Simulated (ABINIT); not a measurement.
## InP (F-43m): G0W0 with and without spin-orbit coupling

Wanted: the effect of spin-orbit coupling on the quasiparticle gap of InP (F-43m).

Program: ABINIT 10.8.3. Level of theory: PBE and many-body steps on it, plane waves. Results are calculated unless marked as measured.

### Step 1. The structure

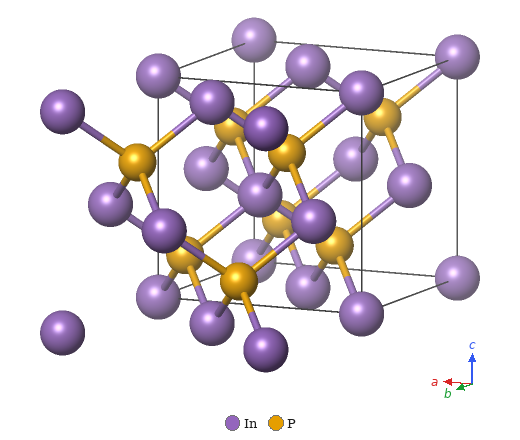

The starting structure, seen from a free direction (indium purple, phosphorus orange). 1×2×1 cells are drawn. This picture shows the conventional cell, with its axes. Bonds to atoms that aren't drawn are left out. Some periodic images of atoms are drawn too.

The cell and positions come from the Crystallography Open Database and are kept as given unless a step says otherwise.

### Step 2. Empty states on the mesh, 4×4×4 mesh, 134 bands

This step: ABINIT 10.8.3; DFT, PBE, plane waves, norm-conserving pseudopotentials.

The sums over transitions need many empty states on a uniform mesh; this step solves for them.

run.abi

```
acell 3*1.0 Angstrom
rprim 
  -0.000000000000 2.934350000000 2.934350000000
  2.934350000000 -0.000000000000 2.934350000000
  2.934350000000 2.934350000000 -0.000000000000
ntypat 2
znucl 49 15
natom 2
typat 1 2
xred 
  0.000000000000 0.000000000000 0.000000000000
  0.250000000000 0.250000000000 0.250000000000
pp_dirpath "pseudos"
pseudos "In.upf, P.upf"
ecut 33
ngkpt 4 4 4
nshiftk 1
shiftk 0 0 0
kptopt 1
chksymbreak 0
irdden 1
istwfk *1
nband 134
prtvol 0
optdriver 6
gwr_task "HDIAGO"
paral_kgb 0
occopt 1
indata_prefix "in"
outdata_prefix "out"
tmpdata_prefix "tmp"
```

On the command line:

```console
> OMP_NUM_THREADS=1 mpirun -n 4 abinit run.abi > log
```

Numbers of over 12 decimals in the logs are rounded to 6 here.

The log of the run:

```text
.Version 10.8.3 of ABINIT. v10.8.2 released Aug 2026.

 Symmetries : space group F-4 3 m (#216); Bravais cF (face-center cubic)
[... echo of the input left out ...]
== DATASET  1 ==================================================================
-   mpi_nproc: 4, omp_nthreads: 1 (-1 if OMP is not activated)

--- !DatasetInfo
iteration_state: {dtset: 1, }
dimensions: {natom: 2, nkpt: 8, mband: 134, nsppol: 1, nspinor: 1, nspden: 1, mpw: 3119, }
cutoff_energies: {ecut:  33.0, pawecutdg:  -1.0, }
[...]
Direct band gap semiconductor
 Fundamental gap:     0.688 (eV)
   VBM:     4.922 (eV) at k: [ 0.0000E+00,  0.0000E+00,  0.0000E+00]
   CBM:     5.610 (eV) at k: [ 0.0000E+00,  0.0000E+00,  0.0000E+00]
 Direct gap:         0.688 (eV) at k: [ 0.0000E+00,  0.0000E+00,  0.0000E+00]

== END DATASET(S) ==============================================================
================================================================================

 -outvars: echo values of variables after computation  --------
           etotal      0.0000000000E+00
            nband         134
             nkpt           8
          spgroup         216
 [... the other variables as echoed above ...]

 Calculation completed.
```

Run time: 52 s. Hardware: 4 MPI ranks of Arm Neoverse V1, shared host; peak memory 2.3 GiB; 3.5 min of CPU time.

This step gave:

| Item | Value |
| --- | --- |
| gap | 0.6876 eV |
| k of the valence top | 0, 0, 0 |
| k of the conduction bottom | 0, 0, 0 |
| least direct gap | 0.6876 eV |
| k points computed | 8 |
| lowest point of the top converged band, above the valence top | 89.0061 eV |

On this mesh the gap is 0.688 eV.

The density comes from a self-consistent run that is not shown.

### Step 3. Screening, 4×4×4 mesh, 126 bands, screening to 182.3 eV

The RPA dielectric matrix is built and inverted for each q.

This step: RPA screening on PBE, plane waves, norm-conserving pseudopotentials.

run.abi, as its differences from that of step 2:

```diff
@@ -20,10 +20,11 @@
 chksymbreak 0
-irdden 1
 istwfk *1
-nband 134
-prtvol 0
-optdriver 6
-gwr_task "HDIAGO"
-paral_kgb 0
 occopt 1
+irdwfk 1
+optdriver 3
+nband 126
+ecuteps 6.7
+inclvkb 0
+awtr 1
+symchi 1
 indata_prefix "in"
```

The log of the run:

```text
.Version 10.8.3 of ABINIT. v10.8.2 released Aug 2026.

 Symmetries : space group F-4 3 m (#216); Bravais cF (face-center cubic)
[... echo of the input left out ...]
== DATASET  1 ==================================================================
-   mpi_nproc: 4, omp_nthreads: 1 (-1 if OMP is not activated)

--- !DatasetInfo
iteration_state: {dtset: 1, }
dimensions: {natom: 2, nkpt: 8, mband: 126, nsppol: 1, nspinor: 1, nspden: 1, mpw: 3119, }
cutoff_energies: {ecut:  33.0, pawecutdg:  -1.0, }
electrons: {nelect:   2.60000000E+01, charge:   0.00000000E+00, occopt:   1.00000000E+00, tsmear:   1.00000000E-02, }

 SCREENING: Calculation of the susceptibility and dielectric matrices

 Based on a program developped by R.W. Godby, V. Olevano, G. Onida, and L. Reining.
 Incorporated in ABINIT by V. Olevano, G.-M. Rignanese, and M. Torrent.
.Using double precision arithmetic ; gwpc =  8

[... cell and pseudopotentials left out ...]
--------------------------------------------------------------------------------

 ==== K-mesh for the wavefunctions ====
 Number of points in the irreducible wedge :     8
[... list of points left out ...]
 Together with 24 symmetry operations and time-reversal symmetry
 yields    64 points in the full Brillouin Zone.

 ==== Q-mesh for the screening function ====
 Number of points in the irreducible wedge :     8
[... list of points left out ...]
 Together with 24 symmetry operations and time-reversal symmetry
 yields    64 points in the full Brillouin Zone.

 setmesh: FFT mesh size selected  =    30x   30x   30
          total number of points  =        27000

 vcoul_init : cutoff-mode = AUXILIARY_FUNCTION
 q-points for optical limit:   1
     1)      0.000010    0.000020    0.000030

- screening: taking advantage of time-reversal symmetry
- Maximum band index for partially occupied states nbvw = 13
- Remaining bands to be divided among processors   nbcw = 113
- Number of bands treated by each node ~28

 Number of electrons calculated from density =   26.0000; Expected =   26.0000
 average of density, n =  0.076245
 r_s =    1.4630
 omega_plasma =   26.6355 [eV]

 calculating chi0 at frequencies [eV] :
  1    0.000000E+00    0.000000E+00
  2    0.000000E+00    2.663552E+01

--------------------------------------------------------------------------------
  q-point number  1        q = ( 0.000000, 0.000000, 0.000000) [r.l.u.]
--------------------------------------------------------------------------------
[... chi0 elements left out ...]
 For q-point:  0.000010 0.000020 0.000030
  dielectric constant =  50.5018
  dielectric constant without local fields =  53.3143

  Average fulfillment of the sum rule on Im[epsilon] for q-point    1 :     66.92  [%]
[... wings left out ...]
  q-point number  2        q = ( 0.250000, 0.000000, 0.000000) [r.l.u.]
--------------------------------------------------------------------------------
[... chi0 elements left out ...]
  Average fulfillment of the sum rule on Im[epsilon] for q-point    2 :     78.47  [%]

 [... 6 further q-points ...]
```

The job ended after 46 s (4 MPI ranks; peak memory 0.91 GiB).

Numbers from this step:

```yaml
eps_infinity_with_local_fields_on_this_mesh_along_the_program_s_q_direction: 50.50
the_same_without_local_fields: 53.31
plasma_frequency: 26.64 eV
plane_waves_in_the_screening_matrix: 283
```

Local fields lower ε∞ by 5 %. On a Γ-centred mesh this coarse the value itself is usually too large, while a short band sum pulls it down.

### Step 4. Scalar-relativistic

The self-energy is evaluated for the states that the input lists, and the levels follow from it, in one-shot runs by the linearised quasiparticle equation.

This step: G0W0 on PBE, plane waves, norm-conserving pseudopotentials.

run.abi, as its differences from that of step 3:

```diff
@@ -23,8 +23,19 @@
 irdwfk 1
-optdriver 3
+optdriver 4
 nband 126
+gwcalctyp 0
+ecutsigx 33
+symsigma 1
+nkptgw 3
+kptgw 
+  0.0000000000 0.0000000000 0.0000000000
+  0.5000000000 0.0000000000 0.0000000000
+  0.5000000000 0.5000000000 0.0000000000
+bdgw 
+  11 17
+  12 16
+  12 15
 ecuteps 6.7
-inclvkb 0
-awtr 1
-symchi 1
+irdscr 1
+ppmodel 1
 indata_prefix "in"
```

The log of the run:

```text
.Version 10.8.3 of ABINIT. v10.8.2 released Aug 2026.

 Symmetries : space group F-4 3 m (#216); Bravais cF (face-center cubic)
[... echo of the input left out ...]
== DATASET  1 ==================================================================
-   mpi_nproc: 4, omp_nthreads: 1 (-1 if OMP is not activated)

--- !DatasetInfo
iteration_state: {dtset: 1, }
dimensions: {natom: 2, nkpt: 8, mband: 126, nsppol: 1, nspinor: 1, nspden: 1, mpw: 3119, }
cutoff_energies: {ecut:  33.0, pawecutdg:  -1.0, }
electrons: {nelect:   2.60000000E+01, charge:   0.00000000E+00, occopt:   1.00000000E+00, tsmear:   1.00000000E-02, }

 SIGMA: Calculation of the GW corrections

 Based on a program developped by R.W. Godby, V. Olevano, G. Onida, and L. Reining.
 Incorporated in ABINIT by V. Olevano, G.-M. Rignanese, and M. Torrent.
.Using double precision arithmetic ; gwpc =  8

[... cell and pseudopotentials left out ...]
--------------------------------------------------------------------------------

 ==== K-mesh for the wavefunctions ====
 Number of points in the irreducible wedge :     8
[... list of points left out ...]
 Together with 24 symmetry operations and time-reversal symmetry
 yields    64 points in the full Brillouin Zone.

 ==== Q-mesh for screening function ====
 Number of points in the irreducible wedge :     8
[... list of points left out ...]
 Together with 24 symmetry operations and time-reversal symmetry
 yields    64 points in the full Brillouin Zone.

 vcoul_init : cutoff-mode = AUXILIARY_FUNCTION
 q-points for optical limit:   1
     1)      0.000010    0.000020    0.000030
 setmesh: FFT mesh size selected  =    45x   45x   45
          total number of points  =        91125

 Number of electrons calculated from density =   26.0000; Expected =   26.0000
 average of density, n =  0.076245
 r_s =    1.4630
 omega_plasma =   26.6355 [eV]

 === KS Band Gaps ===
  >>>> For spin  1
   Minimum direct gap =   0.6876 [eV], located at k-point      :   0.0000  0.0000  0.0000
   Fundamental gap    =   0.6876 [eV], Top of valence bands at :   0.0000  0.0000  0.0000
                                       Bottom of conduction at :   0.0000  0.0000  0.0000
 SIGMA fundamental parameters:
 PLASMON POLE MODEL  1
 number of plane-waves for SigmaX                 3119
 number of plane-waves for SigmaC and W            283
 number of plane-waves for wavefunctions          3119
 number of bands                                   126
 number of independent spin polarizations            1
 number of spinorial components                      1
 number of k-points in IBZ                           8
 number of q-points in IBZ                           8
 number of symmetry operations                      24
 number of k-points in BZ                           64
 number of q-points in BZ                           64
 number of frequencies for dSigma/dE                 9
 frequency step for dSigma/dE [eV]                0.25
 number of omega for Sigma on real axis              0
 max omega for Sigma on real axis  [eV]           0.00
 zcut for avoiding poles [eV]                     0.10

 EPSILON^-1 parameters (SCR file):
 dimension of the eps^-1 matrix on file            283
 dimension of the eps^-1 matrix used               283
 number of plane-waves for wavefunctions          3119
 number of bands                                   126
 number of q-points in IBZ                           8
 number of frequencies                               2
 number of real frequencies                          1
 number of imag frequencies                          1

 matrix elements of self-energy operator (all in [eV])

 Perturbative Calculation

--- !SelfEnergy_ee
iteration_state: {dtset: 1, }
kpoint     : [   0.000,    0.000,    0.000, ]
spin       : 1
KS_gap     :    0.688
QP_gap     :    1.342
Delta_QP_KS:    0.655
data: !SigmaeeData |
     Band     E0 <VxcDFT>   SigX SigC(E0)      Z dSigC/dE  Sig(E)    E-E0       E
       11   4.922 -12.904 -14.799   1.172   0.778  -0.286 -13.466  -0.562   4.361
       12   4.922 -12.904 -14.799   1.172   0.778  -0.286 -13.466  -0.562   4.361
       13   4.922 -12.904 -14.799   1.172   0.778  -0.286 -13.466  -0.562   4.361
       14   5.610 -11.727  -7.731  -3.879   0.793  -0.262 -11.634   0.093   5.703
       15   9.010 -10.776  -6.305  -4.250   0.797  -0.255 -10.600   0.176   9.186
       16   9.010 -10.776  -6.305  -4.250   0.797  -0.255 -10.600   0.176   9.186
[...]
--- !SelfEnergy_ee
iteration_state: {dtset: 1, }
kpoint     : [   0.500,    0.000,    0.000, ]
spin       : 1
KS_gap     :    2.454
QP_gap     :    3.159
Delta_QP_KS:    0.705
data: !SigmaeeData |
     Band     E0 <VxcDFT>   SigX SigC(E0)      Z dSigC/dE  Sig(E)    E-E0       E
[...]
--- !SelfEnergy_ee
iteration_state: {dtset: 1, }
kpoint     : [   0.500,    0.500,    0.000, ]
spin       : 1
KS_gap     :    4.074
QP_gap     :    4.597
Delta_QP_KS:    0.524
data: !SigmaeeData |
     Band     E0 <VxcDFT>   SigX SigC(E0)      Z dSigC/dE  Sig(E)    E-E0       E
[...]
13   2.616 -11.399 -14.174   1.894   0.772  -0.296 -12.079  -0.680   1.935
       14   6.689  -9.195  -5.564  -3.824   0.810  -0.234  -9.352  -0.157   6.533
       15   7.190 -10.683  -6.692  -3.938   0.800  -0.250 -10.640   0.042   7.233

== END DATASET(S) ==============================================================
================================================================================

 -outvars: echo values of variables after computation  --------
           etotal      0.0000000000E+00
            nband         126
             nkpt           8
          spgroup         216
 [... the other variables as echoed above ...]

 Calculation completed.
```

The job ended after 26 s (4 MPI ranks; peak memory 0.97 GiB).

Numbers from this step:

| Property | Result |
| --- | --- |
| G0W0 gap on the points computed | 1.342 eV |
| starting gap on the mesh | 0.6876 eV |
| k of the valence top | 0, 0, 0 |
| k of the conduction bottom | 0, 0, 0 |
| Z at the valence top | 0.778 |
| Z at the conduction bottom | 0.793 |
| least direct G0W0 gap on the computed points | 1.342 eV |

The gap on the mesh goes from 0.69 eV to 1.34 eV, a correction of +0.65 eV.

### Step 5. Empty states on the mesh, 4×4×4 mesh, 276 bands

This step: DFT, PBE with spin-orbit coupling, plane waves, norm-conserving pseudopotentials.

run.abi

```
acell 3*1.0 Angstrom
rprim 
  -0.000000000000 2.934350000000 2.934350000000
  2.934350000000 -0.000000000000 2.934350000000
  2.934350000000 2.934350000000 -0.000000000000
ntypat 2
znucl 49 15
natom 2
typat 1 2
xred 
  0.000000000000 0.000000000000 0.000000000000
  0.250000000000 0.250000000000 0.250000000000
pp_dirpath "pseudos"
pseudos "In.upf, P.upf"
ecut 33
nspinor 2
ngkpt 4 4 4
nshiftk 1
shiftk 0 0 0
kptopt 1
chksymbreak 0
iscf -2
irdden 1
istwfk *1
nband 276
nbdbuf 24
tolwfr 1e-09
nstep 60
prtvol 0
indata_prefix "in"
outdata_prefix "out"
tmpdata_prefix "tmp"
```

The log of the run:

```text
.Version 10.8.3 of ABINIT. v10.8.2 released Aug 2026.

 Symmetries : space group F-4 3 m (#216); Bravais cF (face-center cubic)
[... echo of the input left out ...]
== DATASET  1 ==================================================================
-   mpi_nproc: 4, omp_nthreads: 1 (-1 if OMP is not activated)

--- !DatasetInfo
iteration_state: {dtset: 1, }
dimensions: {natom: 2, nkpt: 8, mband: 276, nsppol: 1, nspinor: 2, nspden: 1, mpw: 3119, }
cutoff_energies: {ecut:  33.0, pawecutdg:  -1.0, }
[...]
3.59013    3.59013    3.59013    3.59013    3.59014    3.59014    3.60587    3.60587
   3.60589    3.60592    3.60710    3.60713    3.63343    3.63345    3.63454    3.63522
   3.64557    3.64559    3.64569    3.64569
 prteigrs : prtvol=0 or 1, do not print more k-points.

== END DATASET(S) ==============================================================
================================================================================

 -outvars: echo values of variables after computation  --------
            nband         276
             nkpt           8
          spgroup         216
 [... the other variables as echoed above ...]

 Calculation completed.
```

Run time: 3.8 min. Hardware: 4 MPI ranks; peak memory 0.57 GiB; 15 min of CPU time.

This step gave:

```yaml
gap: 0.6604 eV
k_of_the_valence_top: 0, 0, 0
k_of_the_conduction_bottom: 0, 0, 0
least_direct_gap: 0.6604 eV
k_points_computed: 8
lowest_point_of_the_top_converged_band_above_the_valence_top: 88.9853 eV
```

On this mesh the gap is 0.660 eV.

The density comes from a self-consistent run that is not shown, made with spin-orbit coupling and fully relativistic files.

### Step 6. Screening, 4×4×4 mesh, 252 bands, screening to 182.3 eV

This step: RPA screening on PBE with spin-orbit coupling, plane waves, norm-conserving pseudopotentials.

run.abi, as its differences from that of step 5:

```diff
@@ -21,10 +21,11 @@
 chksymbreak 0
-iscf -2
-irdden 1
 istwfk *1
-nband 276
-nbdbuf 24
-tolwfr 1e-09
-nstep 60
-prtvol 0
+occopt 1
+irdwfk 1
+optdriver 3
+nband 252
+ecuteps 6.7
+inclvkb 0
+awtr 1
+symchi 1
 indata_prefix "in"
```

The log of the run:

```text
.Version 10.8.3 of ABINIT. v10.8.2 released Aug 2026.

 Symmetries : space group F-4 3 m (#216); Bravais cF (face-center cubic)
[... echo of the input left out ...]
== DATASET  1 ==================================================================
-   mpi_nproc: 4, omp_nthreads: 1 (-1 if OMP is not activated)

--- !DatasetInfo
iteration_state: {dtset: 1, }
dimensions: {natom: 2, nkpt: 8, mband: 252, nsppol: 1, nspinor: 2, nspden: 1, mpw: 3119, }
cutoff_energies: {ecut:  33.0, pawecutdg:  -1.0, }
electrons: {nelect:   2.60000000E+01, charge:   0.00000000E+00, occopt:   1.00000000E+00, tsmear:   1.00000000E-02, }

 SCREENING: Calculation of the susceptibility and dielectric matrices

 Based on a program developped by R.W. Godby, V. Olevano, G. Onida, and L. Reining.
 Incorporated in ABINIT by V. Olevano, G.-M. Rignanese, and M. Torrent.
.Using double precision arithmetic ; gwpc =  8

[... cell and pseudopotentials left out ...]
--------------------------------------------------------------------------------

 ==== K-mesh for the wavefunctions ====
 Number of points in the irreducible wedge :     8
[... list of points left out ...]
 Together with 24 symmetry operations and time-reversal symmetry
 yields    64 points in the full Brillouin Zone.

 ==== Q-mesh for the screening function ====
 Number of points in the irreducible wedge :     8
[... list of points left out ...]
 Together with 24 symmetry operations and time-reversal symmetry
 yields    64 points in the full Brillouin Zone.

 setmesh: FFT mesh size selected  =    30x   30x   30
          total number of points  =        27000

 vcoul_init : cutoff-mode = AUXILIARY_FUNCTION
 q-points for optical limit:   1
     1)      0.000010    0.000020    0.000030

- screening: taking advantage of time-reversal symmetry
- Maximum band index for partially occupied states nbvw = 26
- Remaining bands to be divided among processors   nbcw = 226
- Number of bands treated by each node ~56

 Number of electrons calculated from density =   26.0000; Expected =   26.0000
 average of density, n =  0.076245
 r_s =    1.4630
 omega_plasma =   26.6355 [eV]

 calculating chi0 at frequencies [eV] :
  1    0.000000E+00    0.000000E+00
  2    0.000000E+00    2.663552E+01

--------------------------------------------------------------------------------
  q-point number  1        q = ( 0.000000, 0.000000, 0.000000) [r.l.u.]
--------------------------------------------------------------------------------
[... chi0 elements left out ...]
 For q-point:  0.000010 0.000020 0.000030
  dielectric constant =  50.4630
  dielectric constant without local fields =  53.2603

  Average fulfillment of the sum rule on Im[epsilon] for q-point    1 :     66.96  [%]
[... wings left out ...]
  q-point number  2        q = ( 0.250000, 0.000000, 0.000000) [r.l.u.]
--------------------------------------------------------------------------------
[... chi0 elements left out ...]
  Average fulfillment of the sum rule on Im[epsilon] for q-point    2 :     78.93  [%]

 [... 6 further q-points ...]
```

It took 6.3 min on 4 MPI ranks; peak memory 2.7 GiB.

This step gave:

```
ε∞ with local fields, on this mesh, along the program's q direction : 50.46
the same without local fields                                       : 53.26
plasma frequency                                                    : 26.64 eV
plane waves in the screening matrix                                 : 283
```

(Part 1 of 2 ends here.)

[Paths, hosts, dates, memory and timing lines, banners, echoed tables and standing remarks are left out of the program output.]

[Logs are printed without paths, hosts, clocks, repeated set-up lines and the standing remarks that a program may print on its own settings, such as how far it seeks lower states.]

[Runs of the session that timed out or met a known fault of the program may be left out.]

[Hosts, paths, dates, database ids (printed as entryN), source tags and the programs' standing remarks are cut or masked in the printed files.]

[G0W0 gaps are taken among the corrected bands and points alone; a level outside them can change the order at an edge.]

[Where the unnamed code stands beside ABINIT at settings called matched, ABINIT's density can come from a denser mesh and the files from another edition; pairs whose starting gaps differed by over 0.03 eV were left out, so agreement reads better than it is.]
